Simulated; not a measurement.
**SiH3 (doublet): trial inputs and their diagnosis at scale of all distances = 0.887**

1 input is run for SiH3 (doublet) as typed; the log has to tell whether the result can be used and what must change.

Program: an electronic-structure code, Gaussian basis. Level of theory: the settings change from run to run. These are calculated values, not measurements.

7 further runs of the same task are left out: 1 for a mislabelled method, 4 that didn't finish, 2 set aside as unsound or not needed.

### Step 1. The system

The geometry derives from a PBE0/def2-TZVP stationary point (not a proven minimum). All distances are scaled together.

4 atoms, charge 0, spin multiplicity 2.

Atoms are counted from 1 here; the program's logs count them from 0.

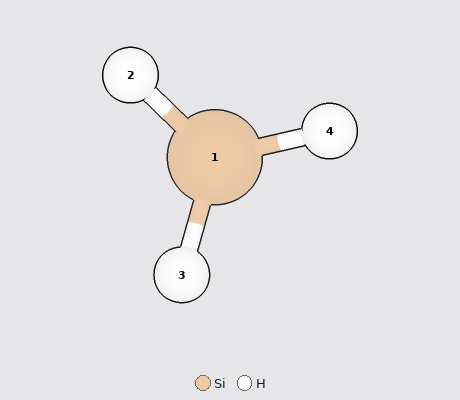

The geometry (silicon light orange, hydrogen white); atoms are numbered from 1 in the order of the file.

### Step 2. Input 1

in.yaml

```yaml
crystal:
  periodic: [false, false, false]
  atoms:
    - {symbol: Si, position_ang: [1.305414, 0.012944, 0.662887]}
    - {symbol: H, position_ang: [1.255414, 0.012944, 0.362887]}
    - {symbol: H, position_ang: [-0.639578, 1.082156, 0.357486]}
    - {symbol: H, position_ang: [-0.618051, -1.093566, 0.360618]}
basis:
  gaussian: {orbitals: "6-31G*"}
magnetization: {spin_polarized: true, initial_magnetization: 1}
correlation: {method: ccsd_t, electrons: valence}
```

Launch:

```console
$ dft run in.yaml --threads 1 --pin off --events-out ev --progress --plain --max-ram 2393MiB
```

Standard output, cut to the lines that bear on the results:

```text
Functional definition: HF
  name "HF"
  cite "Fock, Z. Phys. 61, 126 (1930) doi:10.1007/BF01340294"
  parent pbe
[...]
262 factors; integrals over basis functions are off by at most 2.5e-4 eV
[...]
mean field -7733.79361860 eV, -284.2116733298 hartree, gradient 1.3e-6 eV, S^2 2.115387; 15 other end points of the search recorded, 0 dependent functions left out
determinant -7733.79361860 eV, -284.2116733298 hartree, with singles and doubles -7736.52487773 eV, -284.3120452518 hartree
determinant -7733.07143377 eV, -284.1851335270 hartree, with singles and doubles -7736.38849487 eV, -284.3070332742 hartree
determinant -7733.07067430 eV, -284.1851056170 hartree, with singles and doubles -7736.38704460 eV, -284.3069799776 hartree
determinant -7733.00192840 eV, -284.1825792517 hartree, with singles and doubles -7736.17319703 eV, -284.2991212245 hartree
determinant -7732.07342148 eV, -284.1484572518 hartree, with singles and doubles -7734.69584092 eV, -284.2448293887 hartree
determinant -7731.94205373 eV, -284.1436295761 hartree, with singles and doubles -7734.98889399 eV, -284.2555988905 hartree
determinant -7731.94046530 eV, -284.1435712023 hartree, with singles and doubles -7734.98594253 eV, -284.2554904261 hartree
determinant -7731.73013480 eV, -284.1358416990 hartree, with singles and doubles -7734.47570562 eV, -284.2367395657 hartree
determinant -7731.72521086 eV, -284.1356607476 hartree, with singles and doubles -7734.46852663 eV, -284.2364757425 hartree
[...]
determinant -7733.07143377 eV, -284.1851335270 hartree, with singles and doubles -7736.54683298 eV, -284.3128520921 hartree
determinant -7733.07067430 eV, -284.1851056170 hartree, with singles and doubles -7736.54628064 eV, -284.3128317941 hartree
determinant -7733.00192840 eV, -284.1825792517 hartree, with singles and doubles -7736.34238566 eV, -284.3053387918 hartree
determinant -7732.88200992 eV, -284.1781723288 hartree, with singles and doubles -7736.51723232 eV, -284.3117642881 hartree
determinant -7732.88200992 eV, -284.1781723288 hartree, with singles and doubles -7736.59789330 eV, -284.3147285243 hartree
determinant -7732.87787194 eV, -284.1780202611 hartree, with singles and doubles -7736.51765334 eV, -284.3117797601 hartree
determinant -7732.87787194 eV, -284.1780202611 hartree, with singles and doubles -7736.59785674 eV, -284.3147271807 hartree
determinant -7732.05229515 eV, -284.1476808735 hartree, with singles and doubles -7736.58977097 eV, -284.3144300344 hartree
5 core orbitals not correlated: weight in the atoms' cores, before any rotation towards them, 0.998 or more for the frozen orbitals, at most 0.001 for the correlated occupied ones
reference -7733.79361860 eV, -284.2116733298 hartree; 4, 3 occupied and 16, 17 virtual orbitals, 262 factors
second order -1.71078808 eV of doubles, -0.00000000 eV of singles
cycle   1  -2.79028345 eV  change   -1.0e-7 eV  update   2.9e-6
perturbative correction -0.14752712 eV, -0.0054215215 hartree
WARN: the results are in doubt because among natural orbitals full CI differs from the method by -0.095 eV
Total energy: -7736.73142917 eV, -284.3196358770 hartree
In doubt: among natural orbitals full CI differs from the method by -0.095 eV
```

It took 1.5 s on 1 thread of Arm Neoverse V2, shared host.

**Diagnosis.** The run converged, which proves nothing about the input. One atom lies on top of another. The shortest distance is 0.30 Å, against 1.32 Å in the geometry of step 1. Its energy belongs to another geometry. Cure: restore its position.

### Step 3. How the runs ended

```csv
input,level,ended,cause,time
1,CCSD(T) on UHF/6-31G*,converged,one atom lies on top of another,1.5 s
```

1 converged. The input that converges on a wrong geometry or spin is the dangerous one: no error points at it, so geometry and ⟨S²⟩ have to be checked.
